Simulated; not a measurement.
# TaRu: a two-dimensional strain map

This session takes TaRu and sets out to strain the cell in the xy plane and along z independently.

Program: an electronic-structure code. Level of theory: DFT PBEsol, scalar-relativistic, plane waves, PAW. These are calculated values, not measurements.

## 1. The system as given

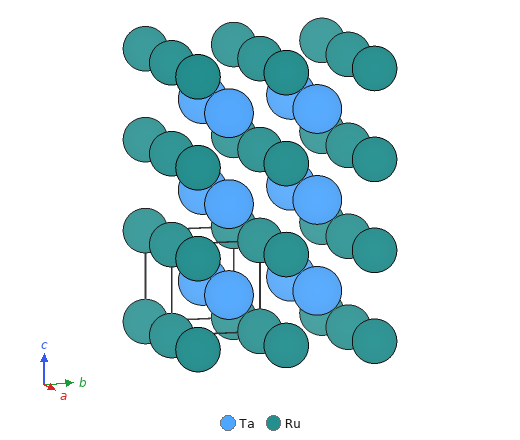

Start, viewed slightly off an axis; tantalum blue, ruthenium teal. 2×2×3 cells are drawn. Atoms on the faces are drawn again on the opposite ones.

As a file:

```
CELL_PARAMETERS angstrom
3.18700 0.00000 0.00000
0.00000 3.18700 0.00000
0.00000 0.00000 3.18700
ATOMIC_POSITIONS crystal
Ta 0.50000 0.50000 0.50000
Ru 0.00000 0.00000 0.00000
```

The cell is taken as given, not relaxed at this level.

## 2. The reference cell

The reference gives a free energy of -15623.4839 eV, pressure -10.98 GPa, largest force 0.000 eV/Å and gap on the mesh none (metal). It was computed beforehand with the settings of the runs below.

## 3. The scan: a two-dimensional strain map

The cell is strained by p along both x and y and by q along z, with fractional coordinates fixed.

## 4. Point p = -0.080, q = -0.080

Contents of input.yaml:

```yaml
crystal:
  lattice:
    - [2.93204, 0.0, 0.0]
    - [0.0, 2.93204, 0.0]
    - [0.0, 0.0, 2.93204]
  atoms:
    - { symbol: Ta, position: [0.5, 0.5, 0.5] }
    - { symbol: Ru, position: [0.0, 0.0, 0.0] }
basis:
  ecutwfc: 420
kpoints:
  mp_grid: { grid: [16, 16, 16] }
hamiltonian:
  xc: pbesol
scf:
  occupations: { method: gaussian, width: 0.15 }
output:
  forces: true
  stress: true
  eigenvalues: true
```

Started as:

```
> dft run input.yaml --threads 1 --pin off --max-ram 2560MiB --backend cpu --events-out ev --progress --plain --runs-dir out
```

Log (excerpt; [...] marks lines left out):

```text
Warning: RAYON_NUM_THREADS=1 ignored (pool sized by the plan → 1); use --threads N
[...]
Pseudopotentials: kind: paw
Pseudopotential: Ta, paw, valence charge 13, recommended cutoff 420 eV (normal), Ta.paw
Pseudopotential: Ru, paw, valence charge 16, recommended cutoff 420 eV (normal), Ru.paw
Functional definition: PBEsol
[...]
Crystal: 2 atoms, lattice volume = 25.206 Å³
Basis set: ecut = 420 eV, 485 PW (Γ), exchange–correlation on 40×40×40 points (8 copies of the dense FFT grid, shifted against one another)
Bands: 19, of which v1, the nominal top of the filled ones, is band 15 counted from 1 (14 counted from 0)
Symmetry: 48 space group operations
Space group: Pm-3m (ITA 221), of the structure as read, at distance tolerance 2.9e-5 Å
[...]
SCF converged after 6 iterations
Free energy (F): -15622.240661 eV
[...]
E sigma→0 (E₀):  -15622.227943 eV
Entropy (-TS):   -0.025436 eV (-12.718 meV/atom)
Fermi energy:    27.845618 eV
[...]
--- Forces (eV/Å), atoms counted from 1 ---
  atom   1  Ta     0.00000000    -0.00000000     0.00000000
  atom   2  Ru    -0.00000000     0.00000000     0.00000000
[...]
--- Stress (GPa, compression-positive) ---
       86.046110       0.000000       0.000000
        0.000000      86.046110      -0.000000
        0.000000      -0.000000      86.046110
  P = ⅓ Tr σ = 86.0461 GPa (860.461 kbar)
--- Band table (eV; the first three rows and the last of 165) ---
  k-point 0: bands = ["-45.8049", "-40.3014", "-15.8592", "-15.8592", "-15.8592", "-6.6847", "-6.6847", "-6.6847", "17.7431", "19.6308", "19.6308", "24.5759", "24.5759", "24.5759", "29.0381", "29.0381", "33.3689", "33.3689", "33.3689"]
[...]
```

Run time: 1.5 s. Hardware: 1 thread of AMD EPYC 9R45 (Zen 5), shared host; peak memory 0.39 GiB.

## 5. At p = -0.080, q = 0.000

Changes to input.yaml since step 4:

```diff
@@ -4,3 +4,3 @@
     - [0.0, 2.93204, 0.0]
-    - [0.0, 0.0, 2.93204]
+    - [0.0, 0.0, 3.187]
   atoms:
```

Started as:

```
> dft run input.yaml --threads 1 --pin off --max-ram 2560MiB --backend cpu --events-out ev --progress --plain --runs-dir out
```

Log (excerpt; [...] marks lines left out):

```text
[...]
SCF converged after 6 iterations
Free energy (F): -15623.156647 eV
[...]
E sigma→0 (E₀):  -15623.147559 eV
Entropy (-TS):   -0.018177 eV (-9.089 meV/atom)
Fermi energy:    25.168517 eV
[...]
--- Forces (eV/Å), atoms counted from 1 ---
  atom   1  Ta     0.00000000    -0.00000000    -0.00000000
  atom   2  Ru    -0.00000000     0.00000000     0.00000000
[...]
--- Stress (GPa, compression-positive) ---
       42.110098      -0.000000       0.000000
       -0.000000      42.110098      -0.000000
        0.000000      -0.000000      45.772278
  P = ⅓ Tr σ = 43.3308 GPa (433.308 kbar)
--- Band table (eV; the first three rows and the last of 405) ---
  k-point 0: bands = ["-48.0413", "-42.9437", "-18.1256", "-18.0382", "-18.0382", "-9.4155", "-9.2526", "-9.2526", "15.6674", "17.9406", "18.1603", "22.2298", "22.2298", "23.0898", "25.7178", "27.0830", "30.2793", "30.4145", "30.4145"]
[...]
```

It took 3.2 s on 1 thread of AMD EPYC 9R45 (Zen 5), shared host; peak memory 0.48 GiB.

## 6. At p = -0.080, q = 0.080

Changes to input.yaml since step 5:

```diff
@@ -4,3 +4,3 @@
     - [0.0, 2.93204, 0.0]
-    - [0.0, 0.0, 3.187]
+    - [0.0, 0.0, 3.44196]
   atoms:
```

Started as:

```
> dft run input.yaml --threads 1 --pin off --max-ram 2560MiB --backend cpu --events-out ev --progress --plain --runs-dir out
```

Log (excerpt; [...] marks lines left out):

```text
[...]
SCF converged after 6 iterations
Free energy (F): -15623.513610 eV
[...]
E sigma→0 (E₀):  -15623.501991 eV
Entropy (-TS):   -0.023239 eV (-11.619 meV/atom)
Fermi energy:    22.724301 eV
[...]
--- Forces (eV/Å), atoms counted from 1 ---
  atom   1  Ta     0.00000000    -0.00000000    -0.00000000
  atom   2  Ru    -0.00000000     0.00000000     0.00000000
[...]
--- Stress (GPa, compression-positive) ---
       17.046735      -0.000000       0.000000
       -0.000000      17.046735      -0.000000
        0.000000      -0.000000       8.024388
  P = ⅓ Tr σ = 14.0393 GPa (140.393 kbar)
--- Band table (eV; the first three rows and the last of 405) ---
  k-point 0: bands = ["-49.9709", "-45.2498", "-20.0737", "-19.9085", "-19.9085", "-11.7322", "-11.4964", "-11.4964", "13.9317", "16.4940", "16.8901", "20.3700", "20.3700", "21.7508", "22.9182", "24.9817", "27.7220", "27.8768", "27.8768"]
[...]
```

Wall time 4.4 s (1 thread of AMD EPYC 9R45 (Zen 5), shared host); peak memory 0.5 GiB.

## 7. Point p = 0.000, q = -0.080

Changes to input.yaml since step 6:

```diff
@@ -2,5 +2,5 @@
   lattice:
-    - [2.93204, 0.0, 0.0]
-    - [0.0, 2.93204, 0.0]
-    - [0.0, 0.0, 3.44196]
+    - [3.187, 0.0, 0.0]
+    - [0.0, 3.187, 0.0]
+    - [0.0, 0.0, 2.93204]
   atoms:
```

Started as:

```
> dft run input.yaml --threads 1 --pin off --max-ram 2560MiB --backend cpu --events-out ev --progress --plain --runs-dir out
```

Log (excerpt; [...] marks lines left out):

```text
[...]
SCF converged after 6 iterations
Free energy (F): -15623.497154 eV
[...]
E sigma→0 (E₀):  -15623.484057 eV
Entropy (-TS):   -0.026194 eV (-13.097 meV/atom)
Fermi energy:    22.886317 eV
[...]
--- Forces (eV/Å), atoms counted from 1 ---
  atom   1  Ta     0.00000000    -0.00000000     0.00000000
  atom   2  Ru    -0.00000000    -0.00000000     0.00000000
[...]
--- Stress (GPa, compression-positive) ---
        9.807907       0.000000       0.000000
        0.000000       9.807907       0.000000
        0.000000       0.000000      15.562484
  P = ⅓ Tr σ = 11.7261 GPa (117.261 kbar)
--- Band table (eV; the first three rows and the last of 405) ---
  k-point 0: bands = ["-50.1506", "-45.3797", "-20.2064", "-20.2064", "-20.0658", "-11.7945", "-11.7945", "-11.6086", "13.8034", "16.4329", "16.6512", "19.9109", "20.8257", "20.8257", "23.3837", "24.7146", "27.5434", "27.5434", "27.6307"]
[...]
```

It took 3.6 s on 1 thread of AMD EPYC 9R45 (Zen 5), shared host; peak memory 0.5 GiB.

## 8. At p = 0.000, q = 0.080

Changes to input.yaml since step 7:

```diff
@@ -4,3 +4,3 @@
     - [0.0, 3.187, 0.0]
-    - [0.0, 0.0, 2.93204]
+    - [0.0, 0.0, 3.44196]
   atoms:
```

Started as:

```
> dft run input.yaml --threads 1 --pin off --max-ram 2560MiB --backend cpu --events-out ev --progress --plain --runs-dir out
```

Log (excerpt; [...] marks lines left out):

```text
Warning: RAYON_NUM_THREADS=1 ignored (pool sized by the plan → 1); use --threads N
[...]
[... 4 set-up lines as earlier in the session ...]
[...]
Crystal: 2 atoms, lattice volume = 34.960 Å³
[...]
--- Stress (GPa, compression-positive) ---
      -27.124439       0.000000       0.000000
        0.000000     -27.124439       0.000000
        0.000000       0.000000     -22.310635
  P = ⅓ Tr σ = -25.5198 GPa (-255.198 kbar)
--- Band table (eV; the first three rows and the last of 405) ---
  k-point 0: bands = ["-53.8647", "-49.7063", "-23.8504", "-23.8504", "-23.8311", "-16.0748", "-15.9978", "-15.9978", "10.7192", "13.8172", "13.9361", "16.8416", "16.8416", "17.3875", "19.4786", "20.3739", "22.6511", "22.7246", "22.7246"]
[...]
```

Run time: 3.8 s. Hardware: 1 thread of AMD EPYC 9R45 (Zen 5), shared host; peak memory 0.52 GiB.

## 9. p = 0.080, q = -0.080

Changes to input.yaml since step 8:

```diff
@@ -2,5 +2,5 @@
   lattice:
-    - [3.187, 0.0, 0.0]
-    - [0.0, 3.187, 0.0]
-    - [0.0, 0.0, 3.44196]
+    - [3.44196, 0.0, 0.0]
+    - [0.0, 3.44196, 0.0]
+    - [0.0, 0.0, 2.93204]
   atoms:
```

Started as:

```
> dft run input.yaml --threads 1 --pin off --max-ram 2560MiB --backend cpu --events-out ev --progress --plain --runs-dir out
```

Log (excerpt; [...] marks lines left out):

```text
[...]
SCF converged after 6 iterations
Free energy (F): -15623.114378 eV
[...]
E sigma→0 (E₀):  -15623.099979 eV
Entropy (-TS):   -0.028796 eV (-14.398 meV/atom)
Fermi energy:    18.840220 eV
[...]
--- Forces (eV/Å), atoms counted from 1 ---
  atom   1  Ta     0.00000000    -0.00000000     0.00000000
  atom   2  Ru     0.00000000     0.00000000     0.00000000
[...]
--- Stress (GPa, compression-positive) ---
      -28.873503       0.000000       0.000000
        0.000000     -28.873503       0.000000
        0.000000       0.000000     -11.540176
  P = ⅓ Tr σ = -23.0957 GPa (-230.957 kbar)
--- Band table (eV; the first three rows and the last of 405) ---
  k-point 0: bands = ["-53.6562", "-49.5194", "-23.7092", "-23.7092", "-23.4621", "-15.9247", "-15.9247", "-15.6095", "10.8319", "13.8389", "14.1482", "16.2983", "17.8174", "17.8174", "18.8937", "20.9281", "22.9919", "22.9919", "23.0003"]
[...]
```

Run time: 3.9 s. Hardware: 1 thread of AMD EPYC 9R45 (Zen 5), shared host; peak memory 0.52 GiB.

## 10. At p = 0.080, q = 0.000

Changes to input.yaml since step 9:

```diff
@@ -4,3 +4,3 @@
     - [0.0, 3.44196, 0.0]
-    - [0.0, 0.0, 2.93204]
+    - [0.0, 0.0, 3.187]
   atoms:
```

Started as:

```
> dft run input.yaml --threads 1 --pin off --max-ram 2560MiB --backend cpu --events-out ev --progress --plain --runs-dir out
```

Log (excerpt; [...] marks lines left out):

```text
Warning: RAYON_NUM_THREADS=1 ignored (pool sized by the plan → 1); use --threads N
[...]
[... 4 set-up lines as earlier in the session ...]
[...]
Crystal: 2 atoms, lattice volume = 37.757 Å³
[...]
--- Stress (GPa, compression-positive) ---
      -35.316717       0.000000       0.000000
        0.000000     -35.316717       0.000000
        0.000000       0.000000     -33.876712
  P = ⅓ Tr σ = -34.8367 GPa (-348.367 kbar)
--- Band table (eV; the first three rows and the last of 405) ---
  k-point 0: bands = ["-55.4246", "-51.5933", "-25.4125", "-25.4125", "-25.3634", "-17.9225", "-17.9225", "-17.8298", "9.4406", "12.6572", "12.7719", "15.1307", "15.7297", "15.7297", "17.7175", "18.5880", "20.6011", "20.6011", "20.6465"]
[...]
```

Wall time 4 s (1 thread of AMD EPYC 9R45 (Zen 5), shared host); peak memory 0.53 GiB.

## 11. At p = 0.080, q = 0.080

Changes to input.yaml since step 10:

```diff
@@ -4,3 +4,3 @@
     - [0.0, 3.44196, 0.0]
-    - [0.0, 0.0, 3.187]
+    - [0.0, 0.0, 3.44196]
   atoms:
@@ -20 +20,5 @@
   eigenvalues: true
+  write_density: true
+  write_potential: true
+  elf: true
+  volumetric_format: npy
```

Started as:

```
> dft run input.yaml --threads 1 --pin off --max-ram 2560MiB --backend cpu --events-out ev --progress --plain --runs-dir out
```

Log (excerpt; [...] marks lines left out):

```text
[...]
SCF converged after 6 iterations
Free energy (F): -15621.930258 eV
[...]
E sigma→0 (E₀):  -15621.905274 eV
Entropy (-TS):   -0.049969 eV (-24.984 meV/atom)
Fermi energy:    15.773048 eV
[...]
--- Forces (eV/Å), atoms counted from 1 ---
  atom   1  Ta     0.00000000     0.00000000     0.00000000
  atom   2  Ru    -0.00000000    -0.00000000     0.00000000
[...]
--- Stress (GPa, compression-positive) ---
      -40.748738       0.000000       0.000000
        0.000000     -40.748738       0.000000
        0.000000      -0.000000     -40.748738
  P = ⅓ Tr σ = -40.7487 GPa (-407.487 kbar)
--- Band table (eV; the first three rows and the last of 165) ---
  k-point 0: bands = ["-56.9044", "-53.3535", "-26.8723", "-26.8723", "-26.8723", "-19.6386", "-19.6386", "-19.6386", "8.2762", "11.6142", "11.6142", "14.0898", "14.0898", "14.0898", "16.5406", "16.5406", "18.6557", "18.6557", "18.6557"]
[...]
```

Run time: 2.5 s. Hardware: 1 thread of AMD EPYC 9R45 (Zen 5), shared host; peak memory 0.42 GiB.

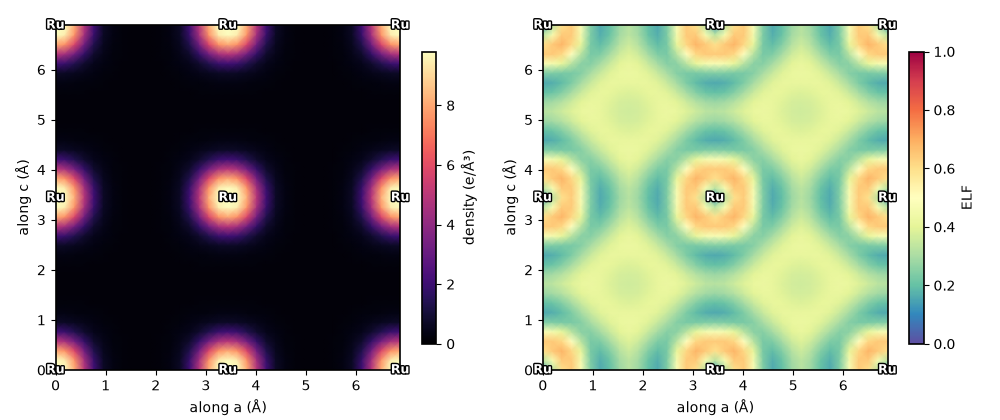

Density (left) and ELF (right) in a lattice plane of the grid's cell (edges 3.44 and 3.44 Å, at 0.000 of the third edge), which holds Ru. Only atoms in the plane are labelled. Both are smooth fields of the valence electrons: close to the nuclei they are not physical.

## 12. p = -0.080, q = -0.040

Changes to input.yaml since step 11:

```diff
@@ -2,5 +2,5 @@
   lattice:
-    - [3.44196, 0.0, 0.0]
-    - [0.0, 3.44196, 0.0]
-    - [0.0, 0.0, 3.44196]
+    - [2.93204, 0.0, 0.0]
+    - [0.0, 2.93204, 0.0]
+    - [0.0, 0.0, 3.05952]
   atoms:
@@ -20,5 +20 @@
   eigenvalues: true
-  write_density: true
-  write_potential: true
-  elf: true
-  volumetric_format: npy
```

Started as:

```
> dft run input.yaml --threads 1 --pin off --max-ram 2560MiB --backend cpu --events-out ev --progress --plain --runs-dir out
```

Log (excerpt; [...] marks lines left out):

```text
[...]
SCF converged after 6 iterations
Free energy (F): -15622.767791 eV
[...]
E sigma→0 (E₀):  -15622.757150 eV
Entropy (-TS):   -0.021283 eV (-10.641 meV/atom)
Fermi energy:    26.503808 eV
[...]
--- Forces (eV/Å), atoms counted from 1 ---
  atom   1  Ta     0.00000000     0.00000000     0.00000000
  atom   2  Ru    -0.00000000     0.00000000     0.00000000
[...]
--- Stress (GPa, compression-positive) ---
       60.148198       0.000000       0.000000
        0.000000      60.148198       0.000000
        0.000000       0.000000      67.481568
  P = ⅓ Tr σ = 62.5927 GPa (625.927 kbar)
--- Band table (eV; the first three rows and the last of 405) ---
  k-point 0: bands = ["-46.9665", "-41.6633", "-17.0361", "-16.9943", "-16.9943", "-8.1060", "-8.0086", "-8.0086", "16.6561", "18.7525", "18.8659", "23.3318", "23.3318", "23.8091", "27.3067", "28.0849", "31.7506", "31.8321", "31.8321"]
[...]
```

It took 3.2 s on 1 thread of AMD EPYC 9R45 (Zen 5), shared host; peak memory 0.47 GiB.

## 13. p = -0.080, q = 0.040

Changes to input.yaml since step 12:

```diff
@@ -4,3 +4,3 @@
     - [0.0, 2.93204, 0.0]
-    - [0.0, 0.0, 3.05952]
+    - [0.0, 0.0, 3.31448]
   atoms:
```

Started as:

```
> dft run input.yaml --threads 1 --pin off --max-ram 2560MiB --backend cpu --events-out ev --progress --plain --runs-dir out
```

Log (excerpt; [...] marks lines left out):

```text
[...]
SCF converged after 6 iterations
Free energy (F): -15623.399084 eV
[...]
E sigma→0 (E₀):  -15623.388303 eV
Entropy (-TS):   -0.021561 eV (-10.780 meV/atom)
Fermi energy:    23.912412 eV
[...]
--- Forces (eV/Å), atoms counted from 1 ---
  atom   1  Ta     0.00000000    -0.00000000    -0.00000000
  atom   2  Ru    -0.00000000     0.00000000     0.00000000
[...]
--- Stress (GPa, compression-positive) ---
       28.083183      -0.000000       0.000000
       -0.000000      28.083183      -0.000000
        0.000000      -0.000000      25.864056
  P = ⅓ Tr σ = 27.3435 GPa (273.435 kbar)
--- Band table (eV; the first three rows and the last of 405) ---
  k-point 0: bands = ["-49.0382", "-44.1361", "-19.1340", "-19.0044", "-19.0044", "-10.6215", "-10.4108", "-10.4108", "14.7632", "17.1892", "17.5059", "21.2496", "21.2496", "22.4062", "24.2621", "26.0440", "28.9442", "29.1014", "29.1014"]
[...]
```

Wall time 3.4 s (1 thread of AMD EPYC 9R45 (Zen 5), shared host); peak memory 0.49 GiB.

## 14. Point p = -0.040, q = -0.080

Changes to input.yaml since step 13:

```diff
@@ -2,5 +2,5 @@
   lattice:
-    - [2.93204, 0.0, 0.0]
-    - [0.0, 2.93204, 0.0]
-    - [0.0, 0.0, 3.31448]
+    - [3.05952, 0.0, 0.0]
+    - [0.0, 3.05952, 0.0]
+    - [0.0, 0.0, 2.93204]
   atoms:
```

Started as:

```
> dft run input.yaml --threads 1 --pin off --max-ram 2560MiB --backend cpu --events-out ev --progress --plain --runs-dir out
```

Log (excerpt; [...] marks lines left out):

```text
[...]
SCF converged after 6 iterations
Free energy (F): -15623.127932 eV
[...]
E sigma→0 (E₀):  -15623.115049 eV
Entropy (-TS):   -0.025767 eV (-12.883 meV/atom)
Fermi energy:    25.262729 eV
[...]
--- Forces (eV/Å), atoms counted from 1 ---
  atom   1  Ta     0.00000000    -0.00000000     0.00000000
  atom   2  Ru    -0.00000000     0.00000000     0.00000000
[...]
--- Stress (GPa, compression-positive) ---
       42.746649       0.000000       0.000000
        0.000000      42.746649       0.000000
        0.000000       0.000000      41.536646
  P = ⅓ Tr σ = 42.3433 GPa (423.433 kbar)
--- Band table (eV; the first three rows and the last of 405) ---
  k-point 0: bands = ["-48.0977", "-42.9687", "-18.1524", "-18.1524", "-18.0842", "-9.3782", "-9.3782", "-9.2739", "15.6271", "17.9466", "18.0676", "22.0902", "22.5882", "22.5882", "26.0461", "26.8080", "30.2719", "30.2719", "30.3392"]
[...]
```

Run time: 3.5 s. Hardware: 1 thread of AMD EPYC 9R45 (Zen 5), shared host; peak memory 0.48 GiB.

## 15. At p = -0.040, q = 0.000

Changes to input.yaml since step 14:

```diff
@@ -4,3 +4,3 @@
     - [0.0, 3.05952, 0.0]
-    - [0.0, 0.0, 2.93204]
+    - [0.0, 0.0, 3.187]
   atoms:
```

Started as:

```
> dft run input.yaml --threads 1 --pin off --max-ram 2560MiB --backend cpu --events-out ev --progress --plain --runs-dir out
```

Log (excerpt; [...] marks lines left out):

```text
[...]
SCF converged after 6 iterations
Free energy (F): -15623.518276 eV
[...]
E sigma→0 (E₀):  -15623.505165 eV
Entropy (-TS):   -0.026222 eV (-13.111 meV/atom)
Fermi energy:    22.982055 eV
[...]
--- Forces (eV/Å), atoms counted from 1 ---
  atom   1  Ta     0.00000000     0.00000000     0.00000000
  atom   2  Ru    -0.00000000    -0.00000000     0.00000000
[...]
--- Stress (GPa, compression-positive) ---
        8.577616       0.000000       0.000000
        0.000000       8.577616       0.000000
        0.000000       0.000000      15.469780
  P = ⅓ Tr σ = 10.8750 GPa (108.750 kbar)
--- Band table (eV; the first three rows and the last of 405) ---
  k-point 0: bands = ["-50.2224", "-45.4220", "-20.2374", "-20.2336", "-20.2336", "-11.8257", "-11.7621", "-11.7621", "13.7662", "16.4604", "16.5405", "20.2993", "20.2993", "20.6773", "23.7425", "24.3716", "27.4451", "27.5067", "27.5067"]
[...]
```

It took 3.5 s on 1 thread of AMD EPYC 9R45 (Zen 5), shared host; peak memory 0.5 GiB.

[end of part 1 of 2]
